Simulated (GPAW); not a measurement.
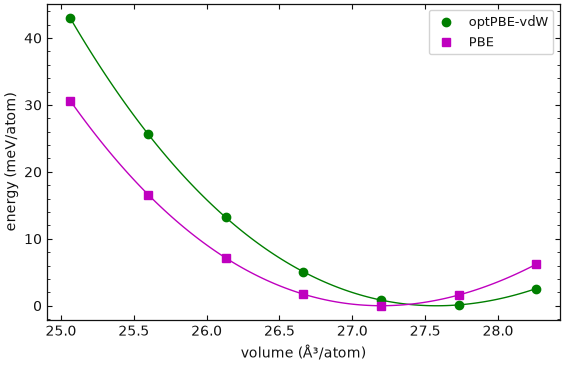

How it was computed, with GPAW 26.7.0: PAW DFT in plane waves, on a grid or in atomic orbitals, no spin polarisation; energies at scaled volumes of the given cell, shape and fractions fixed, counted from the fit's minimum, third-order Birch-Murnaghan fit. All runs: no spin polarisation.

| setting | value |
| --- | --- |
| k mesh | 4×4×4 |
| occupations | Fermi–Dirac |
| smearing width | 0.05 eV |
| wave cutoff | 600 eV |

Energy against volume, with one curve for each functional, for PbS (space group Cmcm).

Settings that differ: optPBE-vdW: potentials GPAW-PAW-data-sets-(gpaw-data-1.2.1); PBE: potentials JTH-PAW-2.0.

The fitted equilibrium volumes, smallest first, are PBE 27.199, optPBE-vdW 27.578 Å³/atom. The fitted bulk moduli, smallest first, are optPBE-vdW 50.6, PBE 51.0 GPa.

Limits of the calculation: coarse k mesh; outside data set cut short (PBE); spin-orbit coupling left out, heavy elements; shape and atomic fractions are frozen while scaling, which makes layered, chain and framework solids too stiff.

Wall times with 4 atoms in the input: PBE equation of state, 5.9 min on one thread of AMD EPYC 7R13 (Zen 3); optPBE-vdW equation of state, 6.7 min on one thread of Arm Neoverse V2. This isn't a like-for-like benchmark. The hosts were shared with other jobs.
